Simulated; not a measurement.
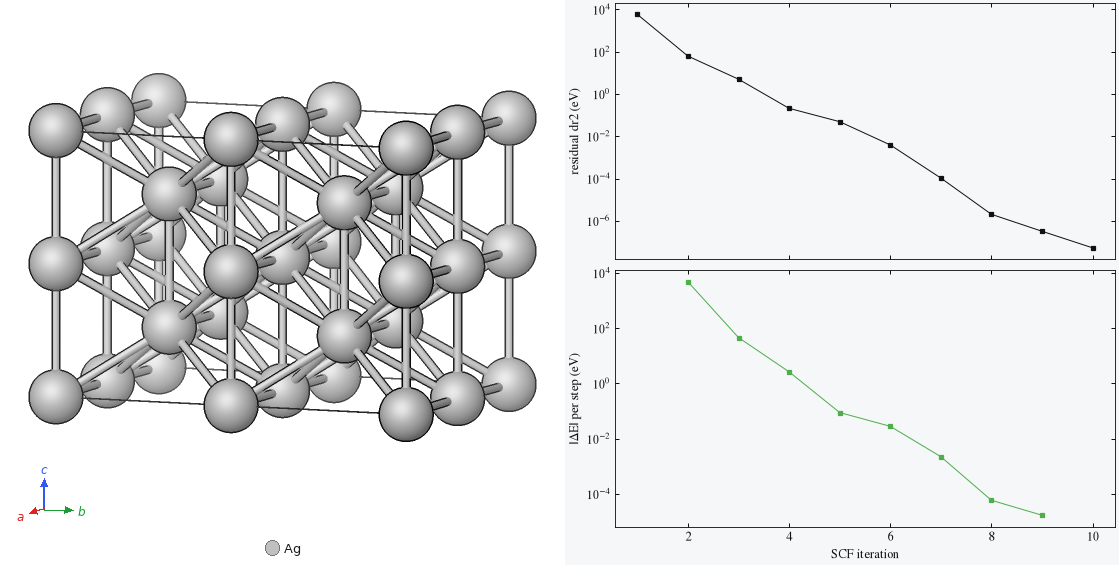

Beside the plot: the structure in its conventional cell.

The plot shows the SCF iterations of a calculation: density residual dr2, step-to-step change of the Harris–Foulkes energy. Energy differences below 3 × 10⁻⁶ eV aren't drawn. The starting density is a sum of atomic densities corrected by a trained network.

Ag (8 atoms in the cell), run with an electronic-structure code.

```
crystal:
  lattice:
    - [0.0, 4.0862, -4.0862]
    - [4.0862, 4.0862, 0.0]
    - [4.0862, 0.0, -4.0862]
  atoms:
    - { symbol: Ag, position: [0.5, 0.0034609504, 0.5] }
    - { symbol: Ag, position: [0.5, 0.5, 0.5] }
    - { symbol: Ag, position: [0.0, 0.0, 0.5] }
    - { symbol: Ag, position: [0.0, 0.5, 0.5] }
    - { symbol: Ag, position: [0.5, 0.0, 0.0] }
    - { symbol: Ag, position: [0.5, 0.5, 0.0] }
    - { symbol: Ag, position: [0.0, 0.0, 0.0] }
    - { symbol: Ag, position: [0.0, 0.5, 0.0] }
basis:
  ecutwfc: "50 eV"
kpoints:
  mp_grid: { grid: [10, 10, 10] }
hamiltonian:
  xc: pbe
scf:
  occupations: { method: gaussian, width: 0.15 }
  max_iter: 100
output:
  forces: true
  eigenvalues: true
  stress: true
```

Run as:
```bash
dft run input.yaml --threads 2 --pin off --max-ram 5120MiB --backend cpu --events-out ev --progress --plain --runs-dir out
```

Q: Was self-consistency reached?

A: It converged, after 10 iterations. The residual falls at every step.

Q: What is the residual at the start and at the end?

A: It starts near 6 × 10³ and ends near 5 × 10⁻⁸ eV.

Q: Is anything amiss with this input?

A: The input holds a fault (a cutoff far too low). The SCF closed all the same, which doesn't make the results meaningful for the real system.

Time and hardware: the run behind this (8 atoms in its input) took 6.7 s (wall time) on 2 threads of Intel Xeon 6975P-C (Granite Rapids), with a peak memory of 0.56 GiB. The host was shared, and the program was a development build.
